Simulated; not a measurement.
# BaTiO3 (R3m): scan of the Hubbard U

What does the Hubbard U change in BaTiO3 (R3m)? Aim: a scan of the Hubbard U, for BaTiO3 (R3m), run from a script.

Computed with the Python package of the program. Level of theory: DFT LDA+U, plane waves, PAW.

### Step 1. The structure

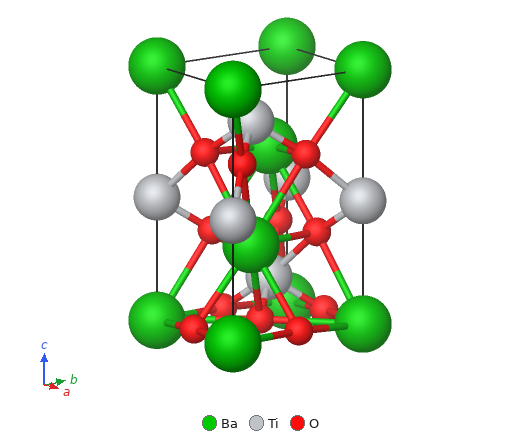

The structure that the script starts from, seen slightly off an axis (barium green, titanium light grey, oxygen red). The cell is the conventional one. Atoms on cell faces are repeated.

No structure file is read: the coordinates are typed or built in the script.

### Step 2. The script

run_plus_u.py

```python
"""How the states of BaTiO3 follow the Hubbard U."""

import dft as az
import numpy as np


def count_gap(report):
    # lowest empty less highest filled band, counting bands; zero where they overlap
    return max(report.get("gap_by_band_count_ev") or 0.0, 0.0)


def main() -> None:
    vectors = np.array([
        [2.827367, 1.632381, 2.318393],
        [-2.827367, 1.632381, 2.318393],
        [0.0, -3.264762, 2.318393],
    ])
    system = (
        az.Lattice.of(vectors)
        .atom("Ba", (0.0, 0.0, 0.0))
        .atom("Ti", (0.4845, 0.4845, 0.4845))
        .atom("O", (0.5086, 0.5086, 0.0175))
        .atom("O", (0.0175, 0.5086, 0.5086))
        .atom("O", (0.5086, 0.0175, 0.5086))
    )

    model = (
        system.calculation()
        .kpoints(6, 6, 6)
        .functional("lda")
        .occupations("fixed")
        .band_table()
    )
    rows = []
    for u in [2.0, 4.0, 6.0, 8.0]:
        report = model.hubbard("Ti", "d", u_eff=u).run(threads=1).report
        shell = report["hubbard"]["n_scf"]
        rows.append((u, count_gap(report), sum(shell) / len(shell), report["n_iterations"]))
    print("      U_eff eV  gap by band count eV  Ti d occupation (projector)      iterations")
    for row in rows:
        print(f"{str(row[0]):>14s}  {row[1]:20.3f}  {row[2]:27.4f}  {row[3]:14d}")


if __name__ == "__main__":
    main()
```

### Step 3. The input behind the calls

The package turns the script's settings into the engine's input (first run):

```yaml
crystal:
  lattice:
    - [2.827367, 1.632381, 2.318393]
    - [-2.827367, 1.632381, 2.318393]
    - [0.0, -3.264762, 2.318393]
  atoms:
    - { symbol: Ba, position: [0.0, 0.0, 0.0] }
    - { symbol: Ti, position: [0.4845, 0.4845, 0.4845] }
    - { symbol: O, position: [0.5086, 0.5086, 0.0175] }
    - { symbol: O, position: [0.0175, 0.5086, 0.5086] }
    - { symbol: O, position: [0.5086, 0.0175, 0.5086] }
kpoints:
  mp_grid:
    grid: [6, 6, 6]
hamiltonian:
  xc: lda
  hubbard:
    - { species: Ti, l: d, u_eff: 2.0 }
scf:
  occupations:
    method: fixed
output:
  eigenvalues: true
```

### Step 4. Launch

Launch:

```sh
python run_plus_u.py
```

The program printed:

```text
DeckWarning: basis.ecutwfc = 420 eV, auto-derived from the records' recommended cutoffs: set by Ba (normal level)
      U_eff eV  gap by band count eV  Ti d occupation (projector)      iterations
           2.0                 2.523                       2.3467               8
           4.0                 2.728                       2.2585               8
           6.0                 2.974                       2.1653               8
           8.0                 3.273                       2.0674               9
```

(Warnings from the package without file and line.)

It took 30 s on 1 thread of Arm Neoverse V2, shared host; peak memory 0.45 GiB.

### Step 5. What changed from run to run

The engine's inputs for the other runs:

Run 2, against run 1:

```diff
@@ -18 +18 @@
-    - { species: Ti, l: d, u_eff: 2.0 }
+    - { species: Ti, l: d, u_eff: 4.0 }
```

Run 3, against run 1:

```diff
@@ -18 +18 @@
-    - { species: Ti, l: d, u_eff: 2.0 }
+    - { species: Ti, l: d, u_eff: 6.0 }
```

Run 4, against run 1:

```diff
@@ -18 +18 @@
-    - { species: Ti, l: d, u_eff: 2.0 }
+    - { species: Ti, l: d, u_eff: 8.0 }
```

A comment line of the script is reworded here; the code is as run.

### Step 6. Run by run

One row for each of the 4 runs:

| run | U (eV) | energy (eV/atom) | gap on the mesh (eV) | SCF cycles | CPU time (s) |
| --- | --- | --- | --- | --- | --- |
| 1 | 2.0 | -1980.5296 | 2.52 | 8 | 7.7 |
| 2 | 4.0 | -1980.1796 | 2.73 | 8 | 6.6 |
| 3 | 6.0 | -1979.8409 | 2.97 | 8 | 7 |
| 4 | 8.0 | -1979.5147 | 3.27 | 9 | 7.4 |

Totals hang on method, basis and potentials, so only like runs compare.

### Step 7. Results

| quantity | value |
| --- | --- |
| runs compared | 4 |
| gap on the mesh | 2.52 (U = 2.0) to 3.27 eV (U = 8.0) |

From U = 2 to 8 eV the gap on the mesh goes from 2.52 eV to 3.27 eV. Caveats:
- The run is spin-unpolarised.
- Under fixed occupations the level called the Fermi level is the highest filled one on the SCF mesh; off the mesh a filled band can lie a little above it.
- Gaps and levels are Kohn-Sham values on a finite set of k-points, without spin-orbit coupling.
- Shell occupations and the effect of U depend on the projectors; a run with no .spin step is spin-unpolarised, and each U may end in a state that isn't the lowest.
